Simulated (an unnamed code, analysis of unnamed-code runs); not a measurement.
# H_O (0) in a 96-atom cell of Li2O (Fm-3m), part 2 of 2

Aim: the structure, spin and electronic states of H_O in Li2O (Fm-3m) with charge 0. The model is a cell of 96 host atoms with 1 O taken out and 1 H put in.

unnamed code; plane-wave PAW DFT, r2SCAN; relaxation and single points of a defect supercell.

So far: The structure; Geometry, r2SCAN.

## 2. Geometry, r2SCAN (continued)

Level of this step: plane-wave PAW DFT, r2SCAN; relaxation of all atoms of a defect supercell (unnamed code).

Step by step:

| step | energy less that of the first step (eV) | largest force component (eV/Å) |
| --- | --- | --- |
| 1 | 0.0000 | 0.9045 |
| 2 | -0.9033 | 0.4129 |
| 3 | -1.3510 | 0.4086 |
| 4 | -1.4523 | 0.1664 |
| 5 | -1.4907 | 0.1043 |
| 6 | -1.5224 | 0.0954 |
| 7 | -1.5530 | 0.1291 |
| 8 | -1.5877 | 0.1148 |
| 9 | -1.6084 | 0.1842 |
| 10 | -1.6062 | 0.1548 |
| 11 | -1.6175 | 0.0213 |
| 12 | -1.6193 | 0.0358 |
| 13 | -1.6203 | 0.0215 |
| 14 | -1.6206 | 0.0039 |
| 15 | -1.6206 | 0.0039 |

Relaxation step 10 was tried and not accepted.

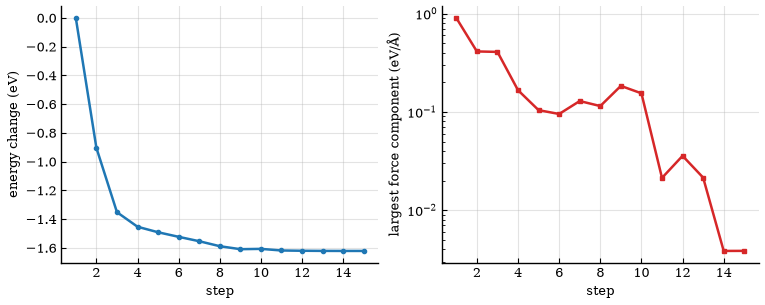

Energy and largest force along the relaxation.

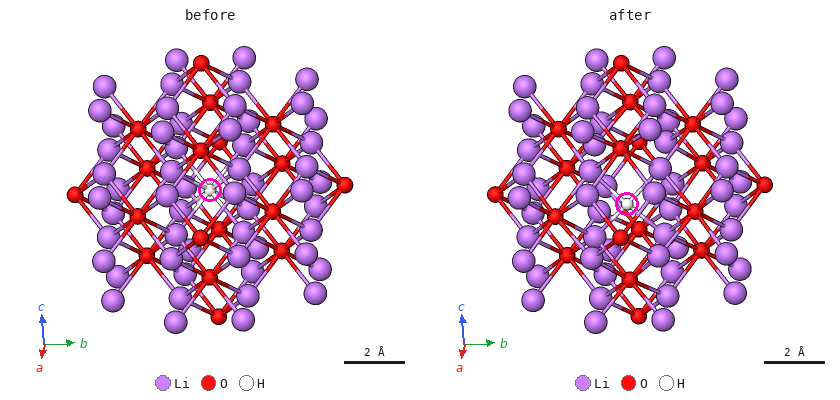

Before and after: the atoms that start within 5 Å of the centre. H93, which moves most, is ringed if it is among them.

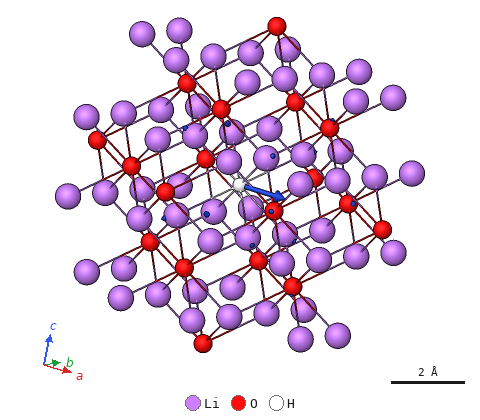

Displacements in the relaxation from the typed sites near the centre, scaled, the mean shift taken out; the longest in the cell stands for 1.35 Å.

The atoms that moved most (Å, from the sites as typed, ahead of the random displacement, the mean shift of all atoms taken out):

| atom | dx | dy | dz | length |
| --- | --- | --- | --- | --- |
| H93 | 1.351 | 0.000 | 0.000 | 1.351 |
| Li39 | -0.116 | 0.069 | 0.069 | 0.151 |
| Li20 | -0.116 | -0.069 | 0.069 | 0.151 |
| Li4 | -0.116 | -0.069 | -0.069 | 0.151 |
| Li31 | -0.116 | 0.069 | -0.069 | 0.151 |
| Li73 | 0.079 | 0.045 | -0.045 | 0.102 |
| Li54 | 0.079 | -0.045 | -0.045 | 0.102 |
| Li62 | 0.079 | -0.045 | 0.045 | 0.102 |

The largest force component ends at 0.0039 eV/Å, within the tolerance of 0.01 eV/Å. The energy fell by 1.62 eV, counted from the randomly displaced start.

Neighbours of H93 at the end:

| atom | distance (Å) |
| --- | --- |
| Li89 | 1.685 |
| Li73 | 1.685 |
| Li62 | 1.685 |
| Li54 | 1.686 |
| O72 | 2.557 |
| O96 | 2.557 |
| O83 | 2.557 |
| O95 | 2.557 |
| Li52 | 2.604 |
| Li87 | 2.604 |
| Li68 | 2.604 |
| Li79 | 2.604 |

## 3. Single point

This run also reports how far each state near the gap is spread, and the spin density at the nuclei.

q0_M1.point/input.yaml reads:

```yaml
crystal:
  checkpoint: "../q0_M1.relax_smeared.run"
  host: checkpoint
basis:
  ecutwfc: 500
  xc_grid: 2
hamiltonian:
  xc: r2scan
kpoints:
  mp_grid: { grid: [1, 1, 1] }
magnetization:
  spin_polarized: true
  initial_magnetization: 1
  spin_locking: { lock_magnetization: hard }
scf:
  occupations: { method: fermi_dirac, width: 0.01 }
  max_iter: 100
output:
  forces: true
  eigenvalues: true
  charged_corrections:
    epsilon: 2.93
    static_epsilon: 6.74
    defect_position: [0.5, 0.5, 0.5]
  eigenstates: { localisation: true }
  populations: true
  efg: {}
  band_densities: [{ bands: [v1, v1] }, { bands: [c1, c1] }]
  write_density: true
  write_potential: true
  volumetric_format: npy
  elf: true
checkpoint:
  read: "../q0_M1.relax_smeared.run"
  write: "../q0_M1.point.run"
  compress: false
  write_wavefunctions: false
  write_every: 100000
```

Launch:

```
dft run input.yaml --threads 4 --pin off --max-ram 14131MiB --backend cpu --events-out ev --progress --plain --runs-dir out
```

Numbers of over 12 decimals in the logs are rounded to 6 here.

What it wrote:

```text
[...]
crystal.checkpoint: the structure is that of <dir>, a `relax` run, at its step 15: its result, under r2scan at a charge of 0 e; 96 atoms read, 0 with a starting moment; crystal.structure_sha256 for this input is
[...]
Crystal: 96 atoms, lattice volume = 764.965 Å³
Basis set: ecut = 500 eV, 19549 PW (Γ), exchange–correlation on 144×144×144 points (8 copies of the dense FFT grid, shifted against one another)
Bands: 286, of which v1, the nominal top of the filled ones, is band 190 counted from 1 (189 counted from 0)
Symmetry: 1 space group operations
[...]
k-points: 1
[...]
Stability of the state it starts from, as read at its close in the collinear treatment: not read, because the mixer in use, unlike msr1, does not test its closes by its own steps (another_mixer); its run was given moments
Starting moments: Σ|m| = 1 μB on 96 of 96 sites; this step starts from the density that it was given
[...]
SCF iter   1: F=—  HF=-30872.529122 eV  |F-HF|=—  |Δ(HF+E_count)|=         —  Δρ=3.47e-7 (↑3.47e-7 ↓3.45e-7)  dr2=2.43e-9  dr2_τ=4.64e-11  dr2_m=6.06e-13  M=1.000 μB ∫|m|=1.069 μB  β_m=1.20  ethr=2.03e-12  ⟨swp⟩=3.5  Hψ=1326  notcnv=0
[...]
SCF iter   2: F=-30872.529122 eV  HF=-30872.529122 eV  |F-HF|=8.08e-10  |Δ(HF+E_count)|=  7.42e-10  Δρ=2.62e-7 (↑2.62e-7 ↓2.60e-7)  dr2=1.45e-9  dr2_τ=2.58e-11  dr2_m=1.62e-13  M=1.000 μB ∫|m|=1.069 μB  ethr=1.00e-12  ⟨swp⟩=4.0  Hψ=1621  notcnv=0
SCF 1 converged in 2 iterations: F = -30872.529122 eV  dr2 = 1.45e-9
[...]
this state was not tested for a lower state beside it, because the mixer in use, unlike msr1, does not test its closes by its own steps (another_mixer; see scf.mixing.algorithm and scf.lower_state_search)
SCF converged after 2 iterations
Magnetization: 1.0000 μB (190.0000 up, 189.0000 down)
Absolute magnetization: 1.0699 μB (∫|ρ↑−ρ↓|, with the PAW one-centre terms)
[...]
Per-site moments (μB) at R_I (Å): [(0.000285452, 0.810117), (0.000285263, 0.810108), (0.000440709, 0.814973), [... 93 left out ...]
Free energy (F): -30872.529122 eV
[...]
Internal energy: -30872.529122 eV  (E = F + TS)
E sigma→0 (E₀):  -30872.529122 eV
Fermi energy:    6.898439 (↑ 7.311271, ↓ 5.364672) eV
[...]
--- Forces (eV/Å), atoms counted from 1 ---
  atom   1  Li     0.00078015     0.00039499     0.00072974
  atom   2  Li     0.00048250     0.00079841     0.00043103
  [... 1 atom left out ...]
  atom   4  Li     0.00322749     0.00167909     0.00098675
  [... 15 atoms left out ...]
  atom  20  Li     0.00375222     0.00210354    -0.00102569
  [... 10 atoms left out ...]
  atom  31  Li     0.00425380    -0.00090493     0.00240058
  [... 7 atoms left out ...]
  atom  39  Li     0.00433767    -0.00156147    -0.00223922
  [... 14 atoms left out ...]
  atom  54  Li    -0.00124921     0.00260552     0.00291571
  [... 7 atoms left out ...]
  atom  62  Li    -0.00123276     0.00123233    -0.00282951
  [... 7 atoms left out ...]
  atom  70  O      0.00062552    -0.00247058     0.00243173
  [... 2 atoms left out ...]
  atom  73  Li    -0.00178519    -0.00230944     0.00062124
  [... 15 atoms left out ...]
  atom  89  Li    -0.00160680    -0.00035742    -0.00063179
  [... 3 atoms left out ...]
  atom  93  H     -0.00131091    -0.00072485    -0.00007830
  [... 3 atoms left out ...]
  max |Σ_I F_I| component: 4.52e-2 eV/Å
--- PAW observables at the nuclei: V_zz in 10²¹ V/m², potentials from the cell's mean, atoms counted from 1 ---
  [... 6 lines on atoms farther from the defect left out ...]
  atom   4  Li V_zz =    +0.196122   η = 0.0059   by run symmetry: allowed
            electrostatic potential = -167.504671 V   contact ρ = 94.353136 e/Å³   contact ρ_s (e/Å³): all electrons +0.202545, valence +0.189922
  [... 30 lines on atoms farther from the defect left out ...]
  atom  20  Li V_zz =    +0.196181   η = 0.0060   by run symmetry: allowed
[...]
atom  31  Li V_zz =    +0.196212   η = 0.0057   by run symmetry: allowed
[...]
atom  39  Li V_zz =    +0.196324   η = 0.0066   by run symmetry: allowed
[...]
atom  54  Li V_zz =    +0.225463   η = 0.7432   by run symmetry: allowed
[...]
atom  62  Li V_zz =    +0.225336   η = 0.7433   by run symmetry: allowed
[...]
atom  70  O  V_zz =    +0.198936   η = 0.7754   by run symmetry: allowed
[...]
atom  73  Li V_zz =    +0.225417   η = 0.7418   by run symmetry: allowed
[...]
atom  89  Li V_zz =    +0.225306   η = 0.7434   by run symmetry: allowed
[...]
atom  93  H  V_zz =    -0.713601   η = 0.0002   by run symmetry: allowed
[...]
--- Band table (eV) ---
[...]
--- Löwdin populations: 96 sites ---
  site symbol       q [e]    m [muB]
     0     Li      2.2606     0.0001
     1     Li      2.2606     0.0001
  [... 1 atom left out ...]
     3     Li      2.3440     0.1093
  [... 15 atoms left out ...]
    19     Li      2.3441     0.1093
  [... 10 atoms left out ...]
    30     Li      2.3441     0.1093
  [... 7 atoms left out ...]
    38     Li      2.3440     0.1092
  [... 14 atoms left out ...]
    53     Li      2.2850     0.0067
  [... 7 atoms left out ...]
    61     Li      2.2851     0.0067
  [... 7 atoms left out ...]
    69      O      7.3147     0.0089
  [... 2 atoms left out ...]
    72     Li      2.2850     0.0067
  [... 15 atoms left out ...]
    88     Li      2.2851     0.0067
  [... 3 atoms left out ...]
    92      H      1.6023     0.0994
  [... 3 atoms left out ...]
  spilling = 0.014006 (of n_electrons = 379.000000)
--- Band densities, each state counted as filled ---
  window                                       electrons  max residual (eV)  cut levels
  bands: [v1, v1]                    1.000000 + 1.000000             2.0e-5           0
  bands: [c1, c1]                    1.000000 + 1.000000             7.6e-6           0
```

The job ended after 35 s (4 threads of Arm Neoverse V2, shared host; peak memory 1.9 GiB; 2.3 min of CPU time).

From eigenstates.tsv, first k-point; energies on the run's zero. The participation number counts the atoms that a state is spread over, of 96; bands count from 0.

| spin | band | energy (eV) | occupation | participation | largest share on | share |
| --- | --- | --- | --- | --- | --- | --- |
| down | 183 | 2.223 | 1.00 | 11.0 | O84 | 0.12 |
| down | 184 | 2.262 | 1.00 | 12.0 | O83 | 0.12 |
| down | 185 | 2.600 | 1.00 | 39.6 | O57 | 0.04 |
| down | 186 | 2.614 | 1.00 | 38.6 | O33 | 0.04 |
| down | 187 | 2.614 | 1.00 | 38.6 | O21 | 0.04 |
| down | 188 | 3.114 | 1.00 | 6.6 | H93 | 0.34 |
| down | 189 | 7.615 | 0.00 | 20.2 | H93 | 0.12 |
| down | 190 | 8.472 | 0.00 | 86.2 | Li5 | 0.01 |
| down | 191 | 8.473 | 0.00 | 86.1 | Li4 | 0.02 |
| down | 192 | 8.688 | 0.00 | 57.6 | Li4 | 0.04 |
| down | 193 | 9.107 | 0.00 | 73.8 | O9 | 0.02 |
| up | 184 | 2.252 | 1.00 | 11.9 | O83 | 0.11 |
| up | 185 | 2.587 | 1.00 | 39.7 | O57 | 0.04 |
| up | 186 | 2.607 | 1.00 | 38.4 | O33 | 0.04 |
| up | 187 | 2.607 | 1.00 | 38.4 | O21 | 0.04 |
| up | 188 | 2.887 | 1.00 | 9.4 | H93 | 0.26 |
| up | 189 | 6.181 | 1.00 | 11.0 | H93 | 0.16 |
| up | 190 | 8.446 | 0.00 | 73.5 | Li4 | 0.03 |
| up | 191 | 8.454 | 0.00 | 86.3 | Li5 | 0.01 |
| up | 192 | 8.462 | 0.00 | 85.5 | Li4 | 0.02 |
| up | 193 | 9.018 | 0.00 | 27.9 | Li4 | 0.07 |
| up | 194 | 9.019 | 0.00 | 27.9 | Li20 | 0.07 |

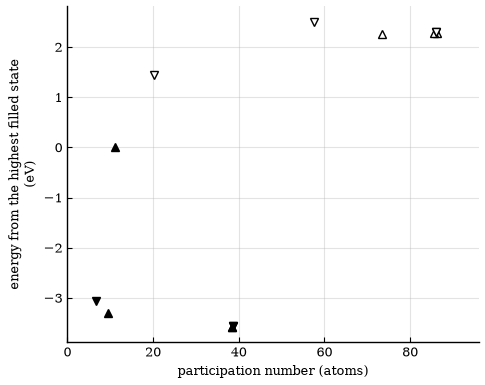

States next to the filling edge at the first k-point: energy against spread. Filled marks are occupied, open marks empty; triangles up and down are the spins.

Under r2SCAN at the zone centre alone, the highest filled state is spin up, spread over 11 of 96 atoms, and the lowest empty one, 1.43 eV above it, is spin down, spread over 20 of 96 atoms.

Valence electrons by atom (Löwdin), nearest atoms first, with the excess over far atoms of the same element, which can also hold differences between inequivalent host sites (the log counts sites from 0):

| atom | distance from the centre (Å) | electrons | excess |
| --- | --- | --- | --- |
| H93 | 1.35 | 1.602 | - |
| Li62 | 2.08 | 2.285 | 0.025 |
| Li89 | 2.08 | 2.285 | 0.025 |
| Li54 | 2.08 | 2.285 | 0.025 |
| Li73 | 2.08 | 2.285 | 0.025 |
| Li20 | 2.12 | 2.344 | 0.084 |
| Li39 | 2.12 | 2.344 | 0.084 |
| Li4 | 2.13 | 2.344 | 0.084 |

The largest moments in the atoms' spheres: H93 0.07, Li20 0.02, Li4 0.02, Li31 0.02, Li39 0.02, O47 0.01 μB.

Contact couplings A = (2/3) μ0 ge μB gN μN ρs / (2S h), for each element's most abundant magnetic isotope:

| atom | isotope | distance from the centre (Å) | contact spin density (e/Å³) | A (MHz) |
| --- | --- | --- | --- | --- |
| H93 | 1H | 1.35 | 0.302 | 200.4 |
| Li4 | 7Li | 2.13 | 0.203 | 52.1 |
| Li20 | 7Li | 2.12 | 0.202 | 52.1 |
| Li31 | 7Li | 2.13 | 0.202 | 52.1 |
| Li39 | 7Li | 2.12 | 0.202 | 52.1 |
| O47 | 17O | 3.26 | 0.138 | -12.4 |
| O48 | 17O | 3.27 | 0.138 | -12.4 |
| O24 | 17O | 3.27 | 0.138 | -12.4 |
| O35 | 17O | 3.27 | 0.138 | -12.4 |
| O70 | 17O | 3.22 | 0.123 | -11.0 |

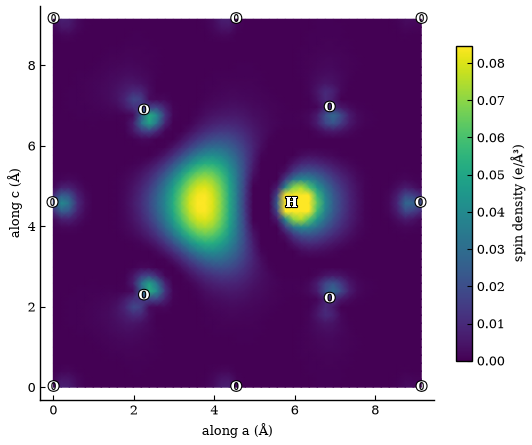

Spin density in the ac plane at fractional y = 0.500, through the centre, with atoms of O and H within 0.45 Å of it.

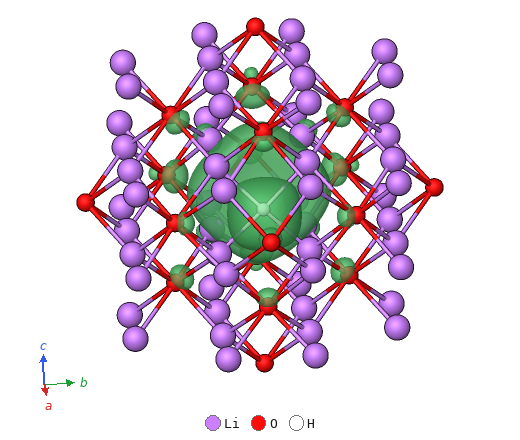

Surface of spin density = 0.011 e/Å³, which holds about 70 % of the integral of its size. Atoms within 5.5 Å of the centre are drawn.

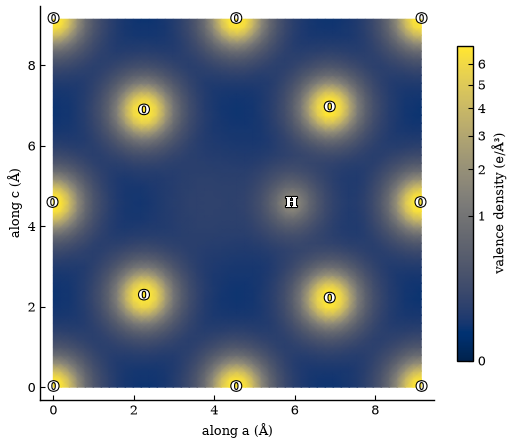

Valence density in the ac plane at fractional y = 0.500, through the centre, with atoms of O and H within 0.45 Å of it. It is the smooth field of the valence electrons, not physical close to the nuclei. The colour scale is stretched toward low values.

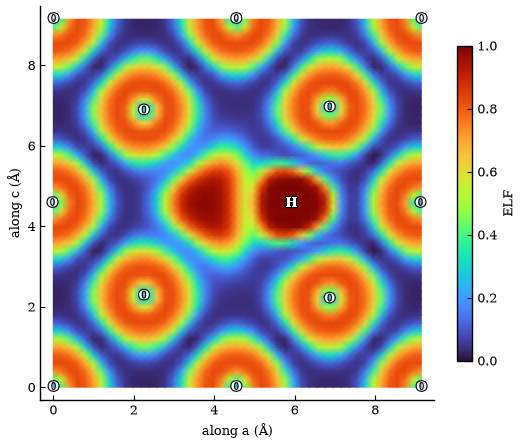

ELF in the ac plane at fractional y = 0.500, through the centre, with atoms of O and H within 0.45 Å of it. It is the smooth field of the valence electrons, not physical close to the nuclei.

From the caveats of place-levels on the r2SCAN run of this state at the zone centre alone, each cut to its opening words:

- charge 0 (1 μB): its only k-point is the zone centre, where a defect's energies can be off by tenths of an eV or more
- charge 0 (1 μB): its displacements don't fall off away from the defect: farther atoms stand 0.012 Å off the host's places
- charge 0 (1 μB): flagged: stability check not made

## 4. What came out

```
charge                                                                 : 0
total moment                                                           : 1.00 μB, locked in the input
energy gained in the first finished relaxation of this state as set up : 1.62 eV, from the randomly displaced start
largest displacement from the ideal sites                              : 1.35 Å
neighbours of H93                                                      : Li 1.69, Li 1.69, Li 1.69, Li 1.69, O 2.56, O 2.56, O 2.56, O 2.56, Li 2.60, Li 2.60, Li 2.60, Li 2.60 Å
move of H93 off its site                                               : 1.35 Å
highest filled state at the first k-point                              : spin up, spread over 11 of 96 atoms
lowest empty state at the first k-point                                : 1.43 eV above it, spin down, spread over 20 of 96 atoms
largest contact hyperfine coupling                                     : 200 MHz (1H, H93)
```

What this shows: At charge 0 the cell relaxes by 1.62 eV from its start (a figure that depends in part on that start) in its first finished relaxation; after the last one (r2SCAN) atoms stand up to 1.35 Å from the ideal sites; at the first k-point the highest filled state is spread over 11 of 96 atoms and the lowest empty one lies 1.43 eV above it. place-levels (r2SCAN) holds charge 0 at 1 μB, and puts (+1/0) at 4.99 eV above the valence top, with a gap of 5.77 eV. The energy fell by 1.621 eV from the randomly displaced start; against the sites as typed, H93 ends farthest off, by 1.35 Å, once the mean shift is taken out. H93 ends 1.35 Å from where it was put, so the defect's name tells the start alone. Limits: sampling at the zone centre alone can move energies of charged and open-shell states by tenths of an eV or more in cells of this size; r2SCAN makes the gap too small and tends to spread out bound carriers.

[Logs are printed without paths, hosts, clocks, repeated set-up lines and the standing remarks that a program may print on its own settings, such as how far it seeks lower states.]

[Hosts, paths, dates, database ids (printed as entryN), source tags and the programs' standing remarks are cut or masked in the printed files.]

[A defect's name tells the site on which it was built; relaxed atoms can leave that site.]

[For some hosts the program warned that the k-mesh of the response run may be too coarse for force constants and the static dielectric constant; such warnings are not shown here.]
